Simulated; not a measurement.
**Single-point calculation of C2H4BSi (charge +1)**

The run: single-point calculation of C2H4BSi, charge +1. Method and program: RKS PBE-D4/def2-TZVPP.

The geometry comes from this level: PBE0-D4/def2-TZVP.

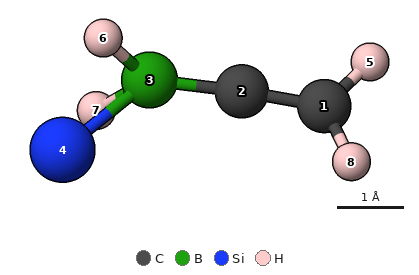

The structure as given in the input (ball-and-stick view, seen at a tilt; atoms are numbered from 1 in the order of the input). Bond lengths as drawn: B–C 1.42 Å, B–H 1.27 Å, B–Si 1.88 Å, C–C 1.28 Å and C–H 1.09 Å.

**Input file**
```yaml
crystal:
  periodic: [false, false, false]
  atoms:
    - {symbol: C, position_ang: [0.665380, 1.025043, -1.528924]}
    - {symbol: C, position_ang: [0.014237, 0.529986, -0.538134]}
    - {symbol: B, position_ang: [-0.643620, -0.086168, 0.565058]}
    - {symbol: Si, position_ang: [-0.152436, -1.637836, 1.511524]}
    - {symbol: H, position_ang: [0.304237, 1.931205, -2.018240]}
    - {symbol: H, position_ang: [-0.448300, 0.137539, 1.797530]}
    - {symbol: H, position_ang: [-1.536415, -0.985192, 0.521734]}
    - {symbol: H, position_ang: [1.579904, 0.576644, -1.914184]}
basis:
  gaussian: {orbitals: def2-TZVPP}
total_charge: 1
hamiltonian: {xc: pbe, dispersion: d4}
```

Command:
```bash
dft run in.yaml --threads 2 --pin off --events-out ev --progress --plain --max-ram 4352MiB
```

**What the program printed**
```
Functional definition: PBE
  name "PBE"
  cite "Perdew, Burke & Ernzerhof, Phys. Rev. Lett. 77, 3865 (1996) doi:10.1103/PhysRevLett.77.3865"
  parent pbe
  parameter kappa = 0.804
  parameter beta = 0.06672455060314922
  exchange = pbe_x(kappa = kappa, mu = beta*pi^2/3)
  correlation = pbe_c(beta = beta)
1053 factors; their error is unknown
mean field evaluation 1: about -10632.0182 eV, gradient 1.1e2 eV
mean field evaluation 2: about -10016.6990 eV, gradient 3.0e2 eV
mean field evaluation 4: about -10654.1867 eV, gradient 7.8e1 eV
mean field evaluation 8: about -10675.3646 eV, gradient 8.3e-1 eV
mean field evaluation 16: about -10675.3364 eV, gradient 7.5e-4 eV
mean field -10675.33639467 eV, -392.3113765011 hartree, gradient 3.5e-5 eV, S^2 0.000000; 0 other end points of the search recorded, 0 dependent functions left out
reference -10675.33643612 eV, -392.3113780245 hartree; 17, 17 occupied and 174, 174 virtual orbitals, 1053 factors
Total energy: -10675.47155615 eV, -392.3163435940 hartree
```

**Results in brief**

- outcome: converged
- total energy: −10675.4716 eV
- mean-field energy: −10675.3364 eV
- dispersion energy: −0.1351 eV
- SCF solution under orbital rotations: stable
- hardware: 2 threads of Intel Xeon, 15 GiB of memory available, shared host
- wall time: 1.4 s (CPU time 2.5 s)
- peak memory: 0.2 GiB
